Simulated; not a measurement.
Run report: C2H5NSi, single-point calculation

The run: single-point calculation of C2H5NSi. Method and program: RKS PBE-D4/def2-TZVPP.

The geometry comes from this level: PBE0-D4/def2-TZVP.

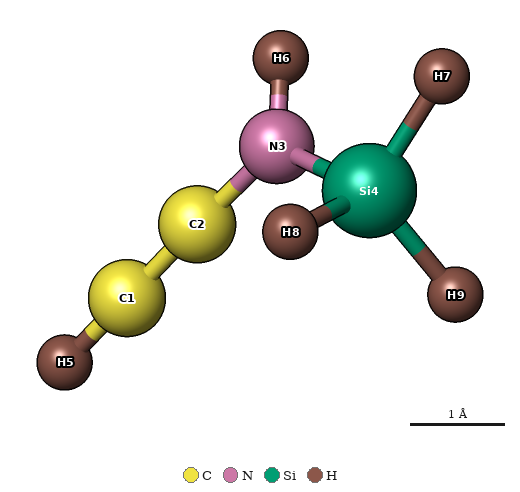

Fig. 1: The structure (ball-and-stick view, seen at a tilt; atoms are numbered from 1 in the order of the input). Bond lengths as drawn: C–C 1.20 Å, C–H 1.06 Å, C–N 1.34 Å, H–N 1.01 Å, H–Si 1.48 Å and N–Si 1.74 Å.

Input file:
```yaml
crystal:
  periodic: [false, false, false]
  atoms:
    - {symbol: C, position_ang: [-0.666925, 1.439608, -1.752483]}
    - {symbol: C, position_ang: [-0.002872, 0.900400, -0.906801]}
    - {symbol: N, position_ang: [0.688098, 0.266558, 0.046407]}
    - {symbol: Si, position_ang: [0.020123, -1.009418, 1.024377]}
    - {symbol: H, position_ang: [-1.243608, 1.923380, -2.502457]}
    - {symbol: H, position_ang: [1.640735, 0.569273, 0.176779]}
    - {symbol: H, position_ang: [1.120054, -1.413390, 1.934277]}
    - {symbol: H, position_ang: [-1.148336, -0.523694, 1.799372]}
    - {symbol: H, position_ang: [-0.407271, -2.152716, 0.180527]}
basis:
  gaussian: {orbitals: def2-TZVPP}
hamiltonian: {xc: pbe, dispersion: d4}
```

Hardware: 2 threads of Arm Neoverse V1, 23 GiB of memory available, shared host.

Launched with:
```bash
dft run in.yaml --threads 2 --pin off --events-out ev --progress --plain --max-ram 4352MiB
```

Log:
```
Functional definition: PBE
  name "PBE"
  cite "Perdew, Burke & Ernzerhof, Phys. Rev. Lett. 77, 3865 (1996) doi:10.1103/PhysRevLett.77.3865"
  parent pbe
  parameter kappa = 0.804
  parameter beta = 0.06672455060314922
  exchange = pbe_x(kappa = kappa, mu = beta*pi^2/3)
  correlation = pbe_c(beta = beta)
1098 factors; their error is unknown
mean field evaluation 1: about -11503.5633 eV, gradient 6.9e1 eV
mean field evaluation 2: about -11481.5532 eV, gradient 1.1e2 eV
mean field evaluation 4: about -11513.1974 eV, gradient 2.0e1 eV
mean field evaluation 8: about -11514.1386 eV, gradient 8.8e-2 eV
mean field evaluation 16: about -11514.1138 eV, gradient 2.0e-5 eV
mean field -11514.11384870 eV, -423.1358793932 hartree, gradient 2.0e-5 eV, S^2 0.000000; 0 other end points of the search recorded, 0 dependent functions left out
reference -11514.11389060 eV, -423.1358809330 hartree; 19, 19 occupied and 186, 186 virtual orbitals, 1098 factors
Total energy: -11514.27777346 eV, -423.1419035167 hartree
```

Key numbers:

```csv
quantity,value
outcome,converged
total energy,−11514.2778 eV
mean-field energy,−11514.1139 eV
dispersion energy,−0.1639 eV
SCF solution under orbital rotations,stable
wall time,2.2 s (CPU time 4.1 s)
peak memory,0.21 GiB
```
